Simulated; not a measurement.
# C6H16F2N2Ti: one molecule under many settings

How do the results and run time of C6H16F2N2Ti respond when the settings are drawn wide?

The runs use an electronic-structure code, Gaussian basis; the settings change from run to run.

### Step 1. The molecule

The geometry comes from an earlier relaxation with PBE0-D4 in a triple-zeta def2 set; it is a stationary point, not always the lowest conformer.

27 atoms, charge 0, spin multiplicity 1.

Atoms are counted from 1 here; the program's logs count them from 0.

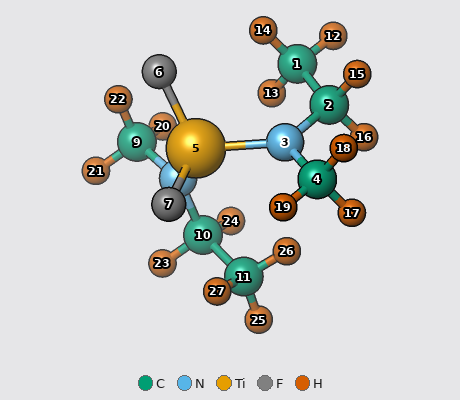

The geometry (carbon teal, nitrogen blue, titanium amber, fluorine grey, hydrogen orange); atoms are numbered from 1 in the order of the file.

### Step 2. B2PLYP/aug-cc-pVDZ

This run has charge -1, multiplicity 2.

Input file in.yaml:

```yaml
crystal:
  periodic: [false, false, false]
  atoms:
    - {symbol: C, position_ang: [-0.842594, 1.080390, -2.007221]}
    - {symbol: C, position_ang: [0.661349, 0.968936, -1.863539]}
    - {symbol: N, position_ang: [1.123568, 1.003563, -0.493419]}
    - {symbol: C, position_ang: [2.564878, 0.932067, -0.402665]}
    - {symbol: Ti, position_ang: [0.052531, 1.050890, 1.052799]}
    - {symbol: F, position_ang: [-1.006569, 2.481351, 1.048680]}
    - {symbol: F, position_ang: [1.185025, 0.993364, 2.424657]}
    - {symbol: N, position_ang: [-1.088053, -0.446685, 1.083799]}
    - {symbol: C, position_ang: [-2.519183, -0.270806, 1.201593]}
    - {symbol: C, position_ang: [-0.723213, -1.839498, 0.950534]}
    - {symbol: C, position_ang: [0.770615, -2.081758, 0.893761]}
    - {symbol: H, position_ang: [-1.117793, 1.077829, -3.063523]}
    - {symbol: H, position_ang: [-1.349765, 0.241318, -1.525727]}
    - {symbol: H, position_ang: [-1.215778, 2.007793, -1.565796]}
    - {symbol: H, position_ang: [1.141782, 1.788770, -2.419010]}
    - {symbol: H, position_ang: [1.008759, 0.037153, -2.339072]}
    - {symbol: H, position_ang: [2.945799, 0.004068, -0.854069]}
    - {symbol: H, position_ang: [3.033218, 1.771935, -0.933517]}
    - {symbol: H, position_ang: [2.895943, 0.961316, 0.636007]}
    - {symbol: H, position_ang: [-3.041479, -0.665545, 0.317592]}
    - {symbol: H, position_ang: [-2.909430, -0.803593, 2.079365]}
    - {symbol: H, position_ang: [-2.780894, 0.783288, 1.301887]}
    - {symbol: H, position_ang: [-1.148291, -2.395137, 1.800407]}
    - {symbol: H, position_ang: [-1.199817, -2.257019, 0.048436]}
    - {symbol: H, position_ang: [0.973115, -3.153564, 0.849973]}
    - {symbol: H, position_ang: [1.214995, -1.618326, 0.010923]}
    - {symbol: H, position_ang: [1.269682, -1.682598, 1.780744]}
basis:
  gaussian: {orbitals: aug-cc-pVDZ}
total_charge: -1
magnetization: {spin_polarized: true, initial_magnetization: 1}
hamiltonian: {xc: {name: B2PLYP}}
output: {forces: true}
```

Run with:

```sh
dft run in.yaml --threads 11 --pin off --events-out ev --progress --plain --max-ram 174080MiB --backend cuda --devices 0, --max-vram 75GiB
```

Standard output, cut to the lines that bear on the results:

```text
Functional definition: B2PLYP
  name "B2PLYP"
  cite "Grimme, J. Chem. Phys. 124, 034108 (2006) doi:10.1063/1.2148954"
  cite "Becke, Phys. Rev. A 38, 3098 (1988) doi:10.1103/PhysRevA.38.3098"
  cite "Lee, Yang & Parr, Phys. Rev. B 37, 785 (1988) doi:10.1103/PhysRevB.37.785"
[...]
4247 factors; integrals over basis functions are off by at most 8.1e-4 eV
[...]
mean field -37982.96104311 eV, -1395.8480725585 hartree, gradient 8.7e-6 eV, S^2 0.752337; 5 other end points of the search recorded, 0 dependent functions left out
15 core orbitals not correlated: weight in the atoms' cores, before any rotation towards them, 1.000 or more for the frozen orbitals, at most 0.000 for the correlated occupied ones
reference -37982.96136011 eV, -1395.8480842082 hartree; 39, 38 occupied and 379, 380 virtual orbitals, 4247 factors
second order -68.70334285 eV of doubles, -0.00000000 eV of singles
[...]
Total energy: -38001.51126268 eV, -1396.5297805541 hartree
Atom 0 at    -0.842594     1.080390    -2.007221 Å, force    -0.174136     0.010877    -0.035448 eV/Å
Atom 1 at     0.661349     0.968936    -1.863539 Å, force     0.541547    -0.041812     0.321017 eV/Å
Atom 2 at     1.123568     1.003563    -0.493419 Å, force     0.722226     0.058840    -1.329527 eV/Å
Atom 3 at     2.564878     0.932067    -0.402665 Å, force    -0.392506     0.097305    -0.181570 eV/Å
[...]
Atom 11 at    -1.117793     1.077829    -3.063523 Å, force    -0.066133    -0.005725    -0.351092 eV/Å
Atom 12 at    -1.349765     0.241318    -1.525727 Å, force    -0.075848    -0.135679     0.156783 eV/Å
Atom 13 at    -1.215778     2.007793    -1.565796 Å, force    -0.041351     0.147037     0.153153 eV/Å
Atom 14 at     1.141782     1.788770    -2.419010 Å, force     0.127498     0.282566    -0.384517 eV/Å
Atom 15 at     1.008759     0.037153    -2.339072 Å, force     0.071893    -0.345284    -0.361134 eV/Å
Atom 16 at     2.945799     0.004068    -0.854069 Å, force     0.287715    -0.339335    -0.213389 eV/Å
Atom 17 at     3.033218     1.771935    -0.933517 Å, force     0.356180     0.284501    -0.250984 eV/Å
Atom 18 at     2.895943     0.961316     0.636007 Å, force    -0.018900     0.005795     0.249391 eV/Å
Atom 19 at    -3.041479    -0.665545     0.317592 Å, force    -0.348164    -0.185244    -0.303932 eV/Å
Atom 20 at    -2.909430    -0.803593     2.079365 Å, force    -0.322607    -0.243764     0.320128 eV/Å
Atom 21 at    -2.780894     0.783288     1.301887 Å, force     0.037718     0.243683     0.006537 eV/Å
Atom 22 at    -1.148291    -2.395137     1.800407 Å, force    -0.118747    -0.394960     0.282523 eV/Å
Atom 23 at    -1.199817    -2.257019     0.048436 Å, force    -0.130650    -0.324045    -0.338952 eV/Å
Atom 24 at     0.973115    -3.153564     0.849973 Å, force     0.045429    -0.351748    -0.015836 eV/Å
Atom 25 at     1.214995    -1.618326     0.010923 Å, force     0.073088     0.152702    -0.142746 eV/Å
Atom 26 at     1.269682    -1.682598     1.780744 Å, force     0.065917     0.142060     0.144107 eV/Å
Dipole moment:    -0.031527    -0.478811    -0.486331 e Å
```

Run time: 40 s. Hardware: 1 × H100 with 11 threads of AMD EPYC 7R13, shared host; peak host memory 6.2 GiB.

Largest force 3.139 eV/Å, ⟨S²⟩ 0.752.

### Step 3. revPBE0/6-31G

This run has unrestricted orbitals, D3(BJ) with three-body dispersion.

Edit in.yaml of step 2 so:

```diff
@@ -31,6 +31,4 @@
 basis:
-  gaussian: {orbitals: aug-cc-pVDZ}
-total_charge: -1
-magnetization: {spin_polarized: true, initial_magnetization: 1}
-hamiltonian: {xc: {name: B2PLYP}}
-output: {forces: true}
+  gaussian: {orbitals: 6-31G}
+magnetization: {spin_polarized: true, initial_magnetization: 0}
+hamiltonian: {xc: {name: revPBE0}, dispersion: d3bjatm}
```

Run with:

```sh
dft run in.yaml --threads 11 --pin off --events-out ev --progress --plain --max-ram 174080MiB --backend cpu
```

Standard output, cut to the lines that bear on the results:

```text
Functional definition: revPBE0
  name "revPBE0"
  cite "Zhang & Yang, Phys. Rev. Lett. 80, 890 (1998) doi:10.1103/PhysRevLett.80.890"
  cite "Adamo & Barone, J. Chem. Phys. 110, 6158 (1999) doi:10.1063/1.478522"
  cite "Perdew, Burke & Ernzerhof, Phys. Rev. Lett. 77, 3865 (1996) doi:10.1103/PhysRevLett.77.3865"
[...]
2092 factors; integrals over basis functions are off by at most 1.9e-4 eV
[...]
mean field -38003.00441023 eV, -1396.5846527145 hartree, gradient 5.7e-5 eV, S^2 0.000000; 0 other end points of the search recorded, 0 dependent functions left out
reference -38003.00448206 eV, -1396.5846553540 hartree; 53, 53 occupied and 98, 98 virtual orbitals, 2092 factors
Total energy: -38004.64686004 eV, -1396.6450116315 hartree
```

Wall time 4.4 s (11 threads of AMD EPYC 7R13, shared host).

⟨S²⟩ 0.000.

### Step 4. B3LYP/def2-SVPD

Set apart from the defaults: charge +1, multiplicity 2, restricted open-shell orbitals, D3(BJ) with three-body dispersion.

Edit in.yaml of step 3 so:

```diff
@@ -31,4 +31,5 @@
 basis:
-  gaussian: {orbitals: 6-31G}
-magnetization: {spin_polarized: true, initial_magnetization: 0}
-hamiltonian: {xc: {name: revPBE0}, dispersion: d3bjatm}
+  gaussian: {orbitals: def2-SVPD}
+total_charge: 1
+magnetization: {spin_polarized: false, initial_magnetization: 1}
+hamiltonian: {xc: {name: B3LYP}, dispersion: d3bjatm}
```

Run with:

```sh
dft run in.yaml --threads 11 --pin off --events-out ev --progress --plain --max-ram 174080MiB --backend cuda --devices 0, --max-vram 75GiB
```

Standard output, cut to the lines that bear on the results:

```text
Functional definition: B3LYP
  name "B3LYP"
  cite "Stephens, Devlin, Chabalowski & Frisch, J. Phys. Chem. 98, 11623 (1994) doi:10.1021/j100096a001"
  cite "Becke, Phys. Rev. A 38, 3098 (1988) doi:10.1103/PhysRevA.38.3098"
  cite "Lee, Yang & Parr, Phys. Rev. B 37, 785 (1988) doi:10.1103/PhysRevB.37.785"
  cite "Vosko, Wilk & Nusair, Can. J. Phys. 58, 1200 (1980) doi:10.1139/p80-159"
[...]
3244 factors; their error is unknown
[...]
mean field -37997.74320796 eV, -1396.3913070973 hartree, gradient 2.3e-5 eV, S^2 0.750000; 2 other end points of the search recorded, 0 dependent functions left out
reference -37997.74360269 eV, -1396.3913216032 hartree; 53, 52 occupied and 315, 316 virtual orbitals, 3244 factors
Total energy: -37999.10425578 eV, -1396.4413246819 hartree
```

Wall time 20 s (1 × H100 with 11 threads of AMD EPYC 7R13, shared host).

### Step 5. PBE0/def2-SVP

This run has multiplicity 3, a point charge of 2.00 e beside it.

Edit in.yaml of step 4 so:

```diff
@@ -31,5 +31,5 @@
 basis:
-  gaussian: {orbitals: def2-SVPD}
-total_charge: 1
-magnetization: {spin_polarized: false, initial_magnetization: 1}
-hamiltonian: {xc: {name: B3LYP}, dispersion: d3bjatm}
+  gaussian: {orbitals: def2-SVP, point_charges: [{charge: 2.00, position_ang: [7.695, 0.684, -0.514]}]}
+magnetization: {spin_polarized: true, initial_magnetization: 2}
+hamiltonian: {xc: {name: PBE0}}
+output: {forces: true}
```

Run with:

```sh
dft run in.yaml --threads 11 --pin off --events-out ev --progress --plain --max-ram 174080MiB --backend cpu
```

Standard output, cut to the lines that bear on the results:

```text
Functional definition: PBE0
  name "PBE0"
  cite "Adamo & Barone, J. Chem. Phys. 110, 6158 (1999) doi:10.1063/1.478522"
  cite "Perdew, Burke & Ernzerhof, Phys. Rev. Lett. 77, 3865 (1996) doi:10.1103/PhysRevLett.77.3865"
  parent pbe
[...]
2592 factors; integrals over basis functions are off by at most 1.4e-3 eV
[...]
mean field -37979.41056556 eV, -1395.7175949151 hartree, gradient 3.3e-5 eV, S^2 2.009235; 6 other end points of the search recorded, 0 dependent functions left out
[...]
reference -37979.41063088 eV, -1395.7175973158 hartree; 54, 52 occupied and 197, 199 virtual orbitals, 2592 factors
Total energy: -37979.41063088 eV, -1395.7175973158 hartree
Atom 0 at    -0.842594     1.080390    -2.007221 Å, force     0.319705     0.117482    -0.012708 eV/Å
Atom 1 at     0.661349     0.968936    -1.863539 Å, force     0.014608     0.150923     0.365671 eV/Å
[...]
Atom 17 at     3.033218     1.771935    -0.933517 Å, force     0.289143     0.366680    -0.300344 eV/Å
Atom 18 at     2.895943     0.961316     0.636007 Å, force    -0.085531     0.024853     0.464741 eV/Å
Atom 19 at    -3.041479    -0.665545     0.317592 Å, force    -0.040944    -0.195486    -0.130414 eV/Å
Atom 20 at    -2.909430    -0.803593     2.079365 Å, force    -0.040376    -0.222184     0.156096 eV/Å
Atom 21 at    -2.780894     0.783288     1.301887 Å, force     0.100763     0.311636     0.003820 eV/Å
Atom 22 at    -1.148291    -2.395137     1.800407 Å, force    -0.204384    -0.126548     0.130408 eV/Å
Atom 23 at    -1.199817    -2.257019     0.048436 Å, force    -0.223411    -0.009045    -0.115721 eV/Å
Atom 24 at     0.973115    -3.153564     0.849973 Å, force     0.007146    -0.295234     0.003196 eV/Å
Atom 25 at     1.214995    -1.618326     0.010923 Å, force     0.071498     0.175089    -0.249826 eV/Å
Atom 26 at     1.269682    -1.682598     1.780744 Å, force     0.087506     0.154114     0.225872 eV/Å
Dipole moment:    -1.111862    -1.143517    -0.370708 e Å
```

Run time: 18 s. Hardware: 11 threads of AMD EPYC 7R13, shared host.

Largest force 4.181 eV/Å, dipole 7.87 D, ⟨S²⟩ 2.009.

### Step 6. SVWN5/def2-TZVP

This run has a grid of angular degree 23, high accuracy.

Edit in.yaml of step 5 so:

```diff
@@ -31,5 +31,5 @@
 basis:
-  gaussian: {orbitals: def2-SVP, point_charges: [{charge: 2.00, position_ang: [7.695, 0.684, -0.514]}]}
-magnetization: {spin_polarized: true, initial_magnetization: 2}
-hamiltonian: {xc: {name: PBE0}}
+  gaussian: {orbitals: def2-TZVP, final_grid: {core_spheres: 8, valence_spheres: 7, degree: 23}}
+hamiltonian: {xc: {name: SVWN5}}
+accuracy: high
 output: {forces: true}
```

Run with:

```sh
dft run in.yaml --threads 11 --pin off --events-out ev --progress --plain --max-ram 174080MiB --backend cuda --devices 0, --max-vram 75GiB
```

Standard output, cut to the lines that bear on the results:

```text
Functional definition: SVWN5
  name "SVWN5"
  cite "Dirac, Proc. Camb. Phil. Soc. 26, 376 (1930) doi:10.1017/S0305004100016108"
  cite "Slater, Phys. Rev. 81, 385 (1951) doi:10.1103/PhysRev.81.385"
  cite "Vosko, Wilk & Nusair, Can. J. Phys. 58, 1200 (1980) doi:10.1139/p80-159"
[...]
8675 factors; integrals over basis functions are off by at most 1.6e-7 eV
[...]
mean field -37850.01173882 eV, -1390.9622757423 hartree, gradient 2.3e-8 eV, S^2 0.000000; 0 other end points of the search recorded, 0 dependent functions left out
[...]
reference -37850.01174745 eV, -1390.9622760595 hartree; 53, 53 occupied and 398, 398 virtual orbitals, 8675 factors
Total energy: -37850.01174745 eV, -1390.9622760595 hartree
Atom 0 at    -0.842594     1.080390    -2.007221 Å, force     0.583614    -0.009680     0.077156 eV/Å
[...]
Atom 17 at     3.033218     1.771935    -0.933517 Å, force     0.126235     0.249623    -0.175165 eV/Å
Atom 18 at     2.895943     0.961316     0.636007 Å, force     0.058501     0.005500     0.358546 eV/Å
Atom 19 at    -3.041479    -0.665545     0.317592 Å, force    -0.139939    -0.136038    -0.277789 eV/Å
Atom 20 at    -2.909430    -0.803593     2.079365 Å, force    -0.107575    -0.174291     0.258335 eV/Å
Atom 21 at    -2.780894     0.783288     1.301887 Å, force    -0.050144     0.362061     0.030713 eV/Å
Atom 22 at    -1.148291    -2.395137     1.800407 Å, force    -0.153135    -0.153553     0.267683 eV/Å
Atom 23 at    -1.199817    -2.257019     0.048436 Å, force    -0.178647    -0.116123    -0.271547 eV/Å
Atom 24 at     0.973115    -3.153564     0.849973 Å, force     0.062750    -0.295795    -0.013655 eV/Å
Atom 25 at     1.214995    -1.618326     0.010923 Å, force     0.141401     0.208179    -0.300639 eV/Å
Atom 26 at     1.269682    -1.682598     1.780744 Å, force     0.137470     0.152831     0.268497 eV/Å
Dipole moment:    -0.028686    -0.462290    -0.476206 e Å
```

It took 21 s on 1 × H100 with 11 threads of AMD EPYC 7R13, shared host; peak host memory 2.1 GiB.

Largest force 0.716 eV/Å, dipole 3.19 D.

### Step 7. PBE-QIDH/pcseg-2

Edit in.yaml of step 6 so:

```diff
@@ -31,5 +31,4 @@
 basis:
-  gaussian: {orbitals: def2-TZVP, final_grid: {core_spheres: 8, valence_spheres: 7, degree: 23}}
-hamiltonian: {xc: {name: SVWN5}}
-accuracy: high
+  gaussian: {orbitals: pcseg-2}
+hamiltonian: {xc: {name: PBE-QIDH}}
 output: {forces: true}
```

Launched as before.

Standard output, cut to the lines that bear on the results:

```text
Functional definition: PBE-QIDH
  name "PBE-QIDH"
  cite "Brémond, Sancho-García, Pérez-Jiménez & Adamo, J. Chem. Phys. 141, 031101 (2014) doi:10.1063/1.4890314"
  cite "Perdew, Burke & Ernzerhof, Phys. Rev. Lett. 77, 3865 (1996) doi:10.1103/PhysRevLett.77.3865"
[...]
3528 factors; integrals over basis functions are off by at most 9.8e-4 eV
[...]
mean field -37971.36246990 eV, -1395.4218328549 hartree, gradient 6.5e-6 eV, S^2 0.000000; 0 other end points of the search recorded, 0 dependent functions left out
15 core orbitals not correlated: weight in the atoms' cores, before any rotation towards them, 1.000 or more for the frozen orbitals, at most 0.000 for the correlated occupied ones
reference -37971.36249272 eV, -1395.4218336935 hartree; 38, 38 occupied and 527, 527 virtual orbitals, 3528 factors
second order -74.42987134 eV of doubles, -0.00000000 eV of singles
[...]
Atom 17 at     3.033218     1.771935    -0.933517 Å, force    -0.120149    -0.164808     0.102136 eV/Å
Atom 18 at     2.895943     0.961316     0.636007 Å, force    -0.077719    -0.005774    -0.190122 eV/Å
Atom 19 at    -3.041479    -0.665545     0.317592 Å, force     0.129503     0.072749     0.171989 eV/Å
Atom 20 at    -2.909430    -0.803593     2.079365 Å, force     0.104305     0.101035    -0.175817 eV/Å
Atom 21 at    -2.780894     0.783288     1.301887 Å, force     0.063830    -0.194727    -0.020533 eV/Å
Atom 22 at    -1.148291    -2.395137     1.800407 Å, force     0.086882     0.131985    -0.164563 eV/Å
Atom 23 at    -1.199817    -2.257019     0.048436 Å, force     0.096717     0.103498     0.176329 eV/Å
Atom 24 at     0.973115    -3.153564     0.849973 Å, force    -0.045545     0.196870     0.009125 eV/Å
Atom 25 at     1.214995    -1.618326     0.010923 Å, force    -0.093335    -0.076012     0.158290 eV/Å
Atom 26 at     1.269682    -1.682598     1.780744 Å, force    -0.107455    -0.067456    -0.165441 eV/Å
Dipole moment:    -0.029188    -0.480946    -0.494079 e Å
```

It took 20 s on 1 × H100 with 11 threads of AMD EPYC 7R13, shared host; peak host memory 5.1 GiB.

Largest force 0.228 eV/Å, dipole 3.31 D.

### Step 8. wB97X/def2-TZVP

Options: atoms shaken by 0.08 Å, high accuracy.

Input file in.yaml:

```yaml
crystal:
  periodic: [false, false, false]
  atoms:
    - {symbol: C, position_ang: [-0.897112, 1.195716, -2.171514]}
    - {symbol: C, position_ang: [0.702370, 1.059931, -1.881068]}
    - {symbol: N, position_ang: [1.176655, 1.004878, -0.535130]}
    - {symbol: C, position_ang: [2.609090, 1.027584, -0.385557]}
    - {symbol: Ti, position_ang: [0.026685, 1.092556, 1.184652]}
    - {symbol: F, position_ang: [-1.089301, 2.528375, 1.123397]}
    - {symbol: F, position_ang: [1.182774, 1.070235, 2.344896]}
    - {symbol: N, position_ang: [-1.006417, -0.406227, 1.118813]}
    - {symbol: C, position_ang: [-2.377187, -0.272749, 1.288158]}
    - {symbol: C, position_ang: [-0.719175, -1.898969, 0.810822]}
    - {symbol: C, position_ang: [0.789135, -2.092324, 0.845518]}
    - {symbol: H, position_ang: [-1.209030, 1.079153, -2.983773]}
    - {symbol: H, position_ang: [-1.477208, 0.399182, -1.430121]}
    - {symbol: H, position_ang: [-1.229628, 1.963721, -1.672433]}
    - {symbol: H, position_ang: [1.121899, 1.871223, -2.460677]}
    - {symbol: H, position_ang: [0.971161, 0.172412, -2.476854]}
    - {symbol: H, position_ang: [2.955327, -0.098838, -0.747089]}
    - {symbol: H, position_ang: [2.830748, 1.777559, -0.870442]}
    - {symbol: H, position_ang: [2.938889, 0.917296, 0.565960]}
    - {symbol: H, position_ang: [-2.950545, -0.664041, 0.396872]}
    - {symbol: H, position_ang: [-2.820868, -0.845751, 1.955745]}
    - {symbol: H, position_ang: [-2.674289, 0.692306, 1.184992]}
    - {symbol: H, position_ang: [-1.123559, -2.444713, 1.767456]}
    - {symbol: H, position_ang: [-1.136425, -2.141154, -0.064837]}
    - {symbol: H, position_ang: [0.955846, -3.301800, 0.756601]}
    - {symbol: H, position_ang: [1.313436, -1.670545, 0.011042]}
    - {symbol: H, position_ang: [1.085940, -1.619979, 1.802208]}
basis:
  gaussian: {orbitals: def2-TZVP}
hamiltonian: {xc: {name: wB97X}}
accuracy: high
```

The command is unchanged.

Standard output, cut to the lines that bear on the results:

```text
Functional definition: wB97X
  name "wB97X"
  cite "Chai & Head-Gordon, J. Chem. Phys. 128, 084106 (2008) doi:10.1063/1.2834918"
  cite "Becke, J. Chem. Phys. 107, 8554 (1997) doi:10.1063/1.475007"
[...]
  # The coefficients of nought are those of the uniform gas.
[...]
      + exact_x_lr(omega)
[...]
      + integral(e_c_pw_opposite_spin*poly(b97_u_opposite, 1, cos1, cos2, cos3, cos4))
8637 factors; integrals over basis functions are off by at most 1.8e-7 eV
878 factors; integrals over basis functions are off by at most 2.5e-9 eV
[...]
mean field -38014.03211730 eV, -1396.9899134744 hartree, gradient 7.9e-8 eV, S^2 0.000000; 0 other end points of the search recorded, 0 dependent functions left out
reference -38014.03211141 eV, -1396.9899132578 hartree; 53, 53 occupied and 398, 398 virtual orbitals, 8637 factors
Total energy: -38014.03211141 eV, -1396.9899132578 hartree
```

Wall time 22 s (1 × H100 with 11 threads of AMD EPYC 7R13, shared host); peak host memory 2.5 GiB.

(Continued in part 2 of 2.)
